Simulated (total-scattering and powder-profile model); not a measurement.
# Be₅Fe: how vibrations blur the distances

Be₅Fe (space group F4̄3m, No. 216); a = 5.839 Å (computed by DFT). G(r) was computed for X-rays from the same positions with three strengths of thermal motion, and cut at Q = 22 Å⁻¹.

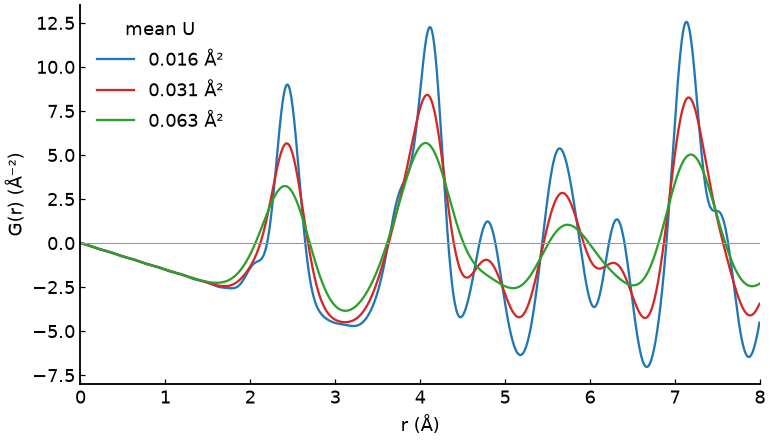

The highest peak shown, at 7.13 Å, sinks from 12.6 to 5.0 Å⁻² as the mean square displacement of the atoms (along one direction) goes from 0.016 to 0.063 Å². A pair's distance spreads by the displacements of both atoms, so its peak has the variance Uᵢ + Uⱼ; the number of pairs, and with it the area, stays. The model lets near neighbours move partly together, which keeps the first peaks sharper than the far ones. The run says nothing on whether this crystal structure is the stable one.
